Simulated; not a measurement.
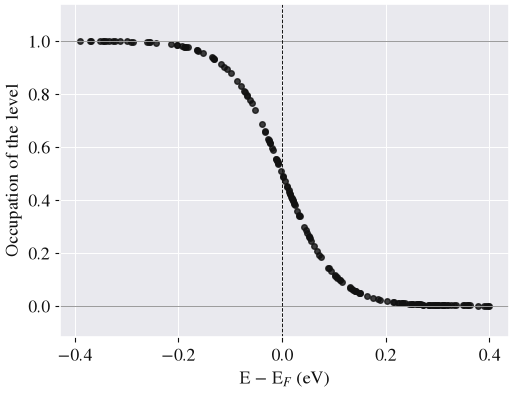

Occupations of the one-electron levels of the k mesh against their energy, from a run on SrCa, space group R-3m (No. 166), 2 atoms in the cell, with the program.

> Name the smearing function and its width.

Fermi-Dirac smearing with a width of 0.05 eV. The occupations stay between 0 and 1 and have long exponential tails; the slope at the Fermi level is 1/(4 × width).

Time and hardware: the run behind this (2 atoms in its input) took 12 s (wall time) on one thread of Arm Neoverse V2. The host was shared with other jobs. The program was a development build.
